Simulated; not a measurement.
**HfZrCN (interface cell): density, localisation and related maps**

```cif
data_structure
_symmetry_space_group_name_H-M 'P 1'
_symmetry_Int_Tables_number 1
_cell_length_a 3.2189
_cell_length_b 3.2189
_cell_length_c 25.8912
_cell_angle_alpha 60.194
_cell_angle_beta 60.194
_cell_angle_gamma 90.000
_cell_volume 190.80
loop_
_atom_site_label
_atom_site_type_symbol
_atom_site_fract_x
_atom_site_fract_y
_atom_site_fract_z
_atom_site_occupancy
Zr1 Zr 0.39905 0.39905 0.02519 1
N1 N 0.89323 0.89323 0.02666 1
Zr2 Zr 0.39014 0.39014 0.15243 1
N2 N 0.90062 0.90062 0.14981 1
Zr3 Zr 0.40405 0.40405 0.27395 1
N3 N 0.89357 0.89357 0.27657 1
Zr4 Zr 0.39514 0.39514 0.40118 1
N4 N 0.90096 0.90096 0.39972 1
Hf1 Hf 0.39210 0.39210 0.52694 1
C1 C 0.90686 0.90686 0.52326 1
Hf2 Hf 0.39476 0.39476 0.65127 1
C2 C 0.90040 0.90040 0.64987 1
Hf3 Hf 0.39943 0.39943 0.77510 1
C3 C 0.89380 0.89380 0.77650 1
Hf4 Hf 0.40209 0.40209 0.89943 1
C4 C 0.88733 0.88733 0.90312 1
```

Computed pressure about 2 GPa in this cell.

Computed with DFT PBEsol, scalar-relativistic, plane waves, PAW.

In a PAW calculation such maps are meaningful between the atoms, not at the nuclei.

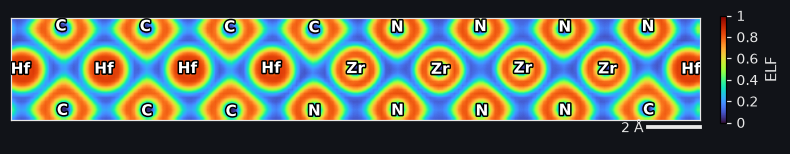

Figure 1. ELF on the (11̄0) plane of the calculation cell.

### Read the bonding off the picture.

- The plane passes through Zr, N, Hf and C nuclei.
- Zr–C (2.25 Å): the ELF peaks at about 0.75 in the valence shell of C, 0.7 Å from its nucleus, and is about 0.25 at the midpoint; no localised pair shows between them.
- Hf–C (2.26 Å): the ELF peaks at about 0.80 in the valence shell of C, 0.7 Å from its nucleus, and is about 0.25 at the midpoint: no shared electron pair shows on this line.
- Zr–N (2.28 Å): the ELF peaks at about 0.80 in the valence shell of N, 0.7 Å from its nucleus, and drops to about 0.15 between the two atoms: no shared electron pair shows on this line.
- Hf–N (2.34 Å): the ELF peaks at about 0.80 in the valence shell of N, 0.6 Å from its nucleus, and drops to about 0.15 between the two atoms: no localised pair shows between them.
- Zr–Zr (3.19 Å): the ELF is about 0.15 at the midpoint: no shared electron pair shows on this line.
- The features right at Zr and Hf lie inside the PAW spheres, where the map follows smoothed inner orbitals and isn't to be read closely.

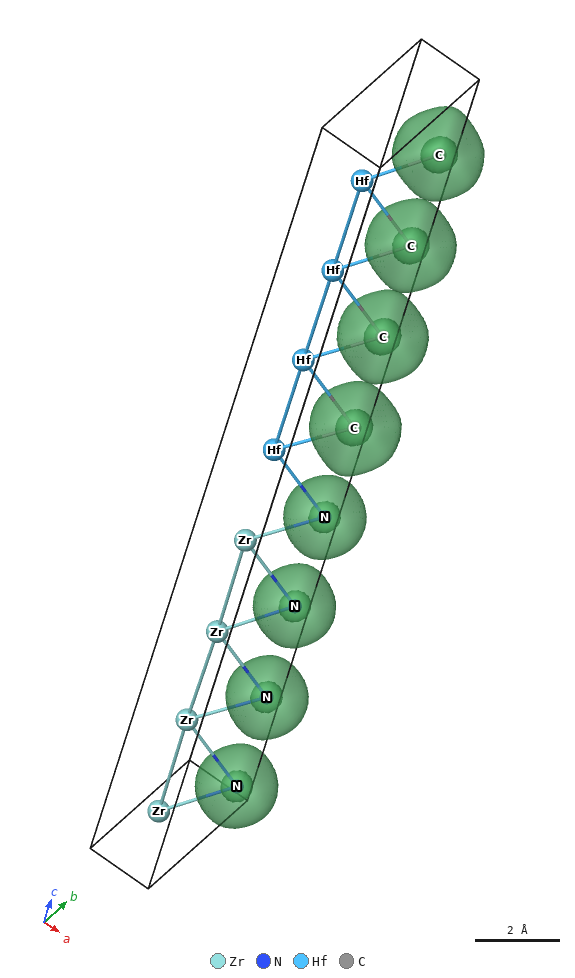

Figure 2. Isosurface of the ELF at 0.6 (green), seen slightly off an axis. Only the valence region is drawn (cores and ρ < 0.01 e/Å³ removed). Sticks mark near contacts.

### What do the ELF domains correspond to?

The surface consists of four regions wrapped around C (the valence shell of each) and four regions wrapped around N (the valence shell of each), counted in one cell of 16 atoms. Regions shared between cells count once.

### Metal or insulator at this level of theory?

It is gapless in this calculation (a metal or semimetal).

Timing: the PBEsol cell relaxation behind this (16 atoms in its input) took 5 min on 2 threads of Arm Neoverse V2, with a peak memory of 1.4 GiB. The command was `dft run input.yaml --threads 2 --pin off --max-ram 5120MiB --backend cpu --events-out ev --progress --plain --runs-dir out`. The host was shared, and the program was a development build.
